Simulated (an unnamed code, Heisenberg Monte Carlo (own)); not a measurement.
## Two sublattices by hand: the ordering temperature of Mn3Pd5

Given the couplings of Mn3Pd5, at what temperature do the two kinds of site order in mean field, and which carries the larger order?

Program: the unnamed code. Level of theory: PBEsol; plane-wave spin-polarised DFT, collinear, default PAW files, exchange couplings from one run's states. Results are calculated unless marked as measured.

In doubt: couplings from runs with rigid moments are approximate, which bears on exchange couplings and what follows from them.

### 1. The structure

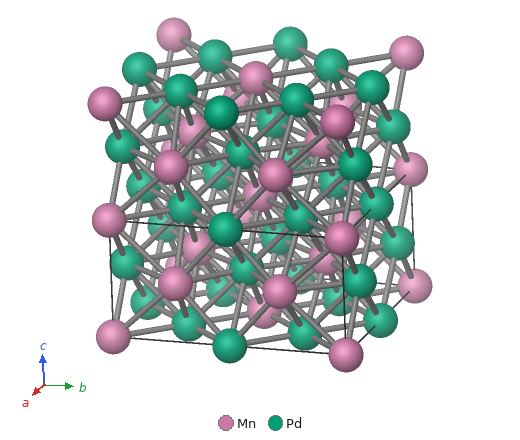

The cell as given, slightly off an axis (manganese pink, palladium teal). 1×1×2 cells are drawn. This picture shows the conventional cell, with its axes. Some periodic images of atoms are drawn too.

### 2. The couplings

File input.yaml:

```yaml
crystal:
  lattice:
    - [3.584562915, -4.08395016, 0.0]
    - [3.584562915, 4.08395016, 0.0]
    - [0.0, 0.0, 4.09911628]
  atoms:
    - { symbol: Mn, position: [0.0, 0.0, 0.0], spin: 3.8 }
    - { symbol: Mn, position: [0.27565858, 0.72434142, 0.5], spin: -3.9 }
    - { symbol: Mn, position: [0.72434142, 0.27565858, 0.5], spin: -3.9 }
    - { symbol: Pd, position: [0.5, 0.5, 0.0] }
    - { symbol: Pd, position: [0.5, 0.0, 0.0] }
    - { symbol: Pd, position: [0.0, 0.5, 0.0] }
    - { symbol: Pd, position: [0.2235008, 0.2235008, 0.5] }
    - { symbol: Pd, position: [0.7764992, 0.7764992, 0.5] }
magnetization:
  spin_polarized: true
kpoints:
  mp_grid: { grid: [8, 8, 12] }
  band_path:
    path:
      - [0.0, 0.0, 0.0]
      - [-0.5, 0.5, 0.0]
      - [-0.4425979041, 0.5574020959, 0.0]
      - [0.4425979041, 0.4425979041, 0.0]
      - [0.0, 0.0, 0.0]
      - [0.0, 0.0, 0.5]
      - [0.4425979041, 0.4425979041, 0.5]
    npoints: 11
hamiltonian:
  xc: pbesol
scf:
  occupations: { method: fermi_dirac, width: 0.1 }
  lower_state_search: "off"
output:
  write_bands: true
  eigenstates:
    nscf_kmesh: { grid: [10, 10, 12] }
    top_band: c136
    exchange_couplings: { magnetic: [{ species: Mn }] }
checkpoint:
  read: ground.run
```

Started as:

```sh
$ dft run input.yaml --threads 4 --pin off --max-ram 8192MiB --backend cpu --events-out ev --progress --plain --runs-dir out
```

Numbers of over 12 decimals in the logs are rounded to 6 here.

The log of the run:

```text
[...]
k-point 0 ↑: bands = [... 64 lower, 17.4430, 18.6701, 18.6922, 18.8387, 19.0922, 19.2300, 19.3068, 19.4023, ... 16 higher]
  k-point 1 ↑: bands = [... 64 lower, 17.4210, 18.7036, 18.7451, 18.7776, 18.8481, 19.1794, 19.2827, 19.4160, ... 16 higher]
  k-point 2 ↑: bands = [... 64 lower, 17.4237, 17.9517, 18.7194, 18.8509, 18.9230, 19.1071, 19.2154, 19.2918, ... 16 higher]
  k-point 146 ↓: bands = [... 64 lower, 15.9326, 16.0067, 16.0579, 17.0317, 17.2896, 17.2935, 18.0716, 18.6375, ... 16 higher]
[key lines of the parts left out:]
SCF converged after 2 iterations
Magnetization: -4.1712 μB (65.4144 up, 69.5856 down)
Free energy (F): -46141.010980 eV
Fermi energy:    17.466760 eV
```

The job ended after 11 min (4 threads of Arm Neoverse V1, shared host; peak memory 5.1 GiB).

No rotation is typed; constrained moments failed or did not fit here, and the run fell back to rigid ones.

This run about the ferrimagnetic state, at rigid moments, gave the couplings below, with E = −Σ J_ij e_i·e_j over ordered pairs of unit vectors. The magnetic atoms fall into two kinds: Mn(A) (Mn1) and Mn(B) (Mn2 and Mn3). For one atom of each kind the table lists the shells whose term z × |J| reaches 3 % of the larger total from either end (a cut chosen so that the result stays within 4 % of the full sum); s is +1 for parallel and −1 for opposed moments in this state.

| from | to | distance (Å) | z | s | J (meV) | z s J (meV) |
| --- | --- | --- | --- | --- | --- | --- |
| Mn(A) | Mn(A) | 4.10 | 2 | +1 | -3.44 | -6.88 |
| Mn(A) | Mn(A) | 5.43 | 4 | +1 | -1.32 | -5.28 |
| Mn(A) | Mn(A) | 7.17 | 2 | +1 | -1.08 | -2.16 |
| Mn(A) | Mn(A) | 8.26 | 4 | +1 | -1.3 | -5.2 |
| Mn(A) | Mn(B) | 3.04 | 4 | -1 | -15.2 | 60.8 |
| Mn(A) | Mn(B) | 4.52 | 8 | -1 | -2.39 | 19.1 |
| Mn(A) | Mn(B) | 7.35 | 8 | -1 | -0.632 | 5.06 |
| Mn(B) | Mn(A) | 3.04 | 2 | -1 | -15.2 | 30.4 |
| Mn(B) | Mn(A) | 4.52 | 4 | -1 | -2.39 | 9.56 |
| Mn(B) | Mn(A) | 7.35 | 4 | -1 | -0.632 | 2.53 |
| Mn(B) | Mn(B) | 3.61 | 2 | +1 | 4.88 | 9.76 |
| Mn(B) | Mn(B) | 3.66 | 1 | +1 | 6.18 | 6.18 |
| Mn(B) | Mn(B) | 4.10 | 2 | +1 | 3.88 | 7.76 |
| Mn(B) | Mn(B) | 5.43 | 4 | +1 | -1.14 | -4.56 |
| Mn(B) | Mn(B) | 5.46 | 4 | +1 | -0.607 | -2.43 |
| Mn(B) | Mn(B) | 6.09 | 2 | +1 | -1.04 | -2.08 |
| Mn(B) | Mn(B) | 6.81 | 8 | +1 | 1.07 | 8.56 |

### 3. The molecular fields

Let m_A and m_B be the thermal means along each atom's own direction. Each pair counts twice, so an atom of kind a feels h_a = 2 Σ_b M_ab m_b, with M_ab the sum of z s J from a to the atoms of kind b. For classical unit spins m_a ≈ h_a/(3 k_BT) near the transition, so order sets in where k_BT = (2/3) λ, with λ the largest eigenvalue of M.

| M (meV) | to Mn(A) | to Mn(B) |
| --- | --- | --- |
| from Mn(A) | -19.52 | 84.98 |
| from Mn(B) | 42.49 | 23.19 |

λ = (M_AA + M_BB)/2 + √[((M_AA − M_BB)/2)² + M_AB M_BA] = 1.836 + √[(-21.36)² + 3610] = 65.6 meV, so T = 2 × 65.61 / (3 × 0.08617) = 508 K. The program, with all shells, gives 502 K.

### 4. Outcome

| Item | Value |
| --- | --- |
| largest eigenvalue of M | 65.6 meV |
| mean-field temperature by hand | 508 K |
| mean-field temperature of the program | 502 K |

What this shows: The 2 × 2 matrix gives a mean-field temperature of 508 K, 1.2 % from the program's value. The eigenvector has m_B/m_A = 1.0: just below the transition both kinds order alike. With fluctuations the other estimates are 326 K by Tyablikov, 338 K by Monte Carlo (own code), smoothed heat-capacity peak and 374 K by its susceptibility peak.

What this leaves open: On simple test lattices, Monte Carlo cells of this size put the heat-capacity peak about 5 % under the transition. This exercise is set only for crystals whose listed pairs give the program's mean-field value within 4 %, so that agreement is no test of the method. Temperatures are for classical spins of fixed length. Couplings at rigid moments can miss size and sign. The cell is a computed entry of a database, at its computed volume; whether it is the phase that this substance takes at low temperature was not checked, so the results belong to this structure alone. The program's own search for lower states was off in the run that this rests on.

[Logs and program files are shortened in this print: banners, set-up blocks, solver, clock and traceback lines can be left out without a mark of their own.]

[Logs are printed without paths, hosts, clocks, repeated set-up lines and the standing remarks that a program may print on its own settings, such as how far it seeks lower states.]

[Hosts, paths, dates, database ids (printed as entryN), source tags and the programs' standing remarks are cut or masked in the printed files.]

[Where a cell is said to come from a database of computed structures, the database is the Materials Project.]
